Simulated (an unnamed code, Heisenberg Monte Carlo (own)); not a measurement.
# From J_ij to an ordering temperature, by hand: NiHO2

The couplings of NiHO2 come from one DFT run. What ordering temperature do they give in mean field, and can the program's values be reproduced by hand?

Calculated with the unnamed code; PBEsol with U = 7.8 eV on Ni d; plane-wave spin-polarised DFT, collinear, default PAW files, exchange couplings from one run's states.

In doubt: couplings from runs with rigid moments are approximate, which bears on exchange couplings and what follows from them.

## 1. Starting point

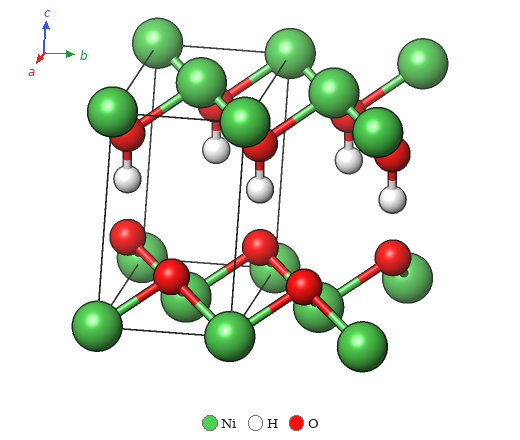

Start, viewed slightly off an axis; nickel green, hydrogen white, oxygen red. 1×2×1 cells are drawn. This picture shows the conventional cell, with its axes. Some periodic images of atoms are drawn too.

## 2. The couplings

Contents of input.yaml:

```yaml
crystal:
  lattice:
    - [2.675885, -1.426253, 0.0]
    - [2.675885, 1.426253, 0.0]
    - [-1.135468, 0.0, 4.404821]
  atoms:
    - { symbol: Ni, position: [0.002238, 0.002238, 0.997543], spin: 1.3 }
    - { symbol: H, position: [0.491793, 0.491793, 0.468158] }
    - { symbol: O, position: [0.401296, 0.401296, 0.225562] }
    - { symbol: O, position: [0.604673, 0.604673, 0.775487] }
magnetization:
  spin_polarized: true
kpoints:
  mp_grid: { grid: [12, 12, 6] }
  band_path:
    path:
      - [0.0, 0.0, 0.0]
      - [-0.3257423285, 0.3257423285, 0.0]
      - [0.3257423285, 0.6742576715, 0.0]
      - [0.5, 0.5, 0.0]
      - [0.0, 0.0, 0.0]
      - [0.5, 0.5, -0.5]
      - [0.3034982678, 0.6965017322, -0.5]
    npoints: 11
hamiltonian:
  xc: pbesol
  hubbard:
    sites: [{ species: Ni, l: d, u_eff: 7.8, starting_ns: occupation_matrices }]
scf:
  occupations: { method: fermi_dirac, width: 0.05 }
  lower_state_search: "off"
output:
  write_bands: true
  eigenstates:
    nscf_kmesh: { grid: [12, 12, 8] }
    top_band: c32
    exchange_couplings: { magnetic: [{ species: Ni }] }
checkpoint:
  read: ground.run
```

The run is started by

```sh
> dft run input.yaml --threads 2 --pin off --max-ram 5120MiB --backend cpu --events-out ev --progress --plain --runs-dir out
```

Numbers of over 12 decimals in the logs are rounded to 6 here.

The program printed:

```text
[...]
k-point 0 ↑: bands = [... 12 lower, 6.1523, 6.2742, 6.6358, 7.6231, 8.5761, 12.8045, 16.9636, 21.1146, ... 1 higher]
  k-point 1 ↑: bands = [... 12 lower, 6.2219, 6.2268, 6.3409, 7.5841, 8.5162, 13.2587, 16.5744, 20.7635, ... 1 higher]
  k-point 2 ↑: bands = [... 12 lower, 5.5266, 6.3714, 6.4389, 7.4877, 8.3846, 14.1816, 15.9742, 19.8787, ... 1 higher]
  k-point 241 ↓: bands = [... 12 lower, 4.5539, 5.1682, 6.1512, 11.1601, 11.3771, 16.7080, 17.8916, 19.3962, ... 1 higher]
Occupation matrices written to <dir>
[key lines of the parts left out:]
SCF converged after 16 iterations
Magnetization: 1.0000 μB (16.0000 up, 15.0000 down)
Free energy (F): -6938.024400 eV
Fermi energy:    7.427694 eV
```

Run time: 16 min. Hardware: 2 threads of Arm Neoverse V1, shared host; peak memory 1.2 GiB; 32 min of CPU time.

This run about the ferromagnetic state, at constrained moments, gave the couplings below. The convention is E = −Σ J_ij e_i·e_j over ordered pairs of unit vectors, so every pair counts twice and J > 0 favours parallel moments. The Ni atoms that carry the moments see the same couplings, so one of them stands for all; s is +1 for neighbours whose moment is parallel in this state and −1 for opposed ones.

```csv
distance (Å),neighbours z,s,J (meV)
2.85,2,+1,5.46
3.03,4,+1,2.99
4.55,2,+1,1.85
4.88,4,+1,3.17
5.05,4,+1,0.0699
5.35,2,+1,0.0232
5.37,4,+1,0.249
5.71,2,+1,0.927
6.00,4,+1,0.0325
6.06,4,+1,1.04
```

Shells beyond 6.06 Å are left out: from this cut on the running sum stays, over the next shells, within 2.5 % of the sum out to 11.6 Å, so closeness to the program's value is partly built in; the exercise shows the formula.

## 3. The molecular field

In mean field each spin sees h = 2 J₀ m along its own direction, with J₀ = Σ z s J (the 2 comes from counting each pair twice). For classical unit spins m = coth x − 1/x with x = h/k_BT, which is x/3 for small x, so order sets in at k_BT = 2 J₀/3.

| distance (Å) | z × s × J | term (meV) | running J₀ (meV) | 2 J₀/3k_B (K) |
| --- | --- | --- | --- | --- |
| 2.85 | 2 × (+1) × (5.46) | 10.9 | 10.9 | 84.5 |
| 3.03 | 4 × (+1) × (2.99) | 12.0 | 22.9 | 177 |
| 4.55 | 2 × (+1) × (1.85) | 3.7 | 26.6 | 206 |
| 4.88 | 4 × (+1) × (3.17) | 12.7 | 39.3 | 304 |
| 5.05 | 4 × (+1) × (0.0699) | 0.280 | 39.5 | 306 |
| 5.35 | 2 × (+1) × (0.0232) | 0.0464 | 39.6 | 306 |
| 5.37 | 4 × (+1) × (0.249) | 0.996 | 40.6 | 314 |
| 5.71 | 2 × (+1) × (0.927) | 1.85 | 42.4 | 328 |
| 6.00 | 4 × (+1) × (0.0325) | 0.13 | 42.6 | 329 |
| 6.06 | 4 × (+1) × (1.04) | 4.16 | 46.7 | 362 |

With k_B = 0.08617 meV/K: T = 2 × 46.73 / (3 × 0.08617) = 362 K. The program, summing all shells, gives 358 K.

## 4. Spin waves

A small precession e_i ∝ exp(iq·R_i) about the ferromagnet obeys ħω(q) = (2g/μ)[J(0) − J(q)], without damping, with g = 2, μ = 1.000 the moment in Bohr magnetons that a rotation carries, and J(q) = Σ J cos(q·R). At the point C, q = (-0.326, 0.326, 0.000) in fractions of the reciprocal vectors:

| distance (Å) | z | Σ cos(q·R) | (z − Σ cos) × J (meV) |
| --- | --- | --- | --- |
| 2.85 | 2 | -1.16 | 17.3 |
| 3.03 | 4 | -1.83 | 17.4 |
| 4.55 | 2 | 2.00 | 0 |
| 4.88 | 4 | -1.83 | 18.5 |
| 5.05 | 4 | 3.96 | 0.00289 |
| 5.35 | 2 | 2.00 | 0 |
| 5.37 | 4 | -2.32 | 1.57 |
| 5.71 | 2 | -0.65 | 2.46 |
| 6.00 | 4 | -1.83 | 0.190 |
| 6.06 | 4 | -2.32 | 6.58 |

The sum is 64.0 meV, so ħω = 4 × 63.98 / 1.000 = 256 meV. The program's branch has 258 meV there.

## 5. Spin-wave stiffness

For small q, 1 − cos(q·R) ≈ (q·R)²/2, and the mean over directions gives q²R²/6. So ħω = D q² with D = (4/μ) Σ z J R²/6 = 555 meV Å² from the listed shells; the program's fit gives 556 meV Å². The two agree.

## 6. Energies of other orders

The energy of a collinear order is −Σ z s J a spin, with the signs s of that order. Summed by program over every pair out to 11.6 Å, against the free energies of self-consistent runs at a smearing of 0.05 eV (meV a magnetic atom, above «ferro +»; q in fractions of the reciprocal vectors of the smallest cell):

| typed order | from the couplings | self-consistent | largest moment (μB) |
| --- | --- | --- | --- |
| antiferro q=(1/2,1/2,1/2) +− | 32.7 | 27.6 | 1.31 |
| antiferro q=(0,1/2,0) +− | 47.2 | 50.0 | 1.28 |
| antiferro q=(1/2,1/2,0) +− | 51.3 | 55.9 | 1.29 |
| antiferro q=(0,1/2,1/2) +− | 55.0 | 56.7 | 1.27 |

## 7. Results

| Property | Result |
| --- | --- |
| J₀ from the table | 46.7 meV |
| mean-field temperature by hand | 362 K |
| mean-field temperature of the program | 358 K |
| magnon at C, by hand and by the program | 256 and 258 meV |
| spin-wave stiffness, by hand and by the program | 555 and 556 meV Å² |

**Reading.** The table gives J₀ = 46.7 meV and a mean-field temperature of 362 K, 0.86 % from the program's value. Summed by distance, the neighbours at 4.88 Å support the order most, with 12.7 meV. The couplings miss the energies of the other orders by up to 18 %; leaving out the last 1 Å of pairs moves the sums by up to 0.0522 meV. Fluctuations lower the estimate: 288 K by Tyablikov, 275 K by Monte Carlo (own code), smoothed heat-capacity peak and 303 K by its susceptibility peak, against 358 K in mean field.

What this leaves open: In sibling runs with other settings (the kind of rotation and strain; 1 of 3 at rigid moments) the mean-field temperature, where this order stays the lowest by its couplings, runs from 261 to 423 K. This exercise is set only for crystals whose listed pairs give the program's mean-field value within 4 %, so that agreement is no test of the method. Temperatures are for classical spins of fixed length. The cell is a computed entry of a database, at its computed volume; whether it is the phase that this substance takes at low temperature was not checked, so the results belong to this structure alone. The program's own search for lower states was off in the run that this rests on. This state has no gap, for one spin at least. Whether the real crystal is a metal was not checked: correlation or a distortion that this level or cell lacks can open a gap in such compounds, and a U can create order in a metal.

[Logs and program files are shortened in this print: banners, set-up blocks, solver, clock and traceback lines can be left out without a mark of their own.]

[Logs are printed without paths, hosts, clocks, repeated set-up lines and the standing remarks that a program may print on its own settings, such as how far it seeks lower states.]

[Hosts, paths, dates, database ids (printed as entryN), source tags and the programs' standing remarks are cut or masked in the printed files.]

[Where a cell is said to come from a database of computed structures, the database is the Materials Project.]
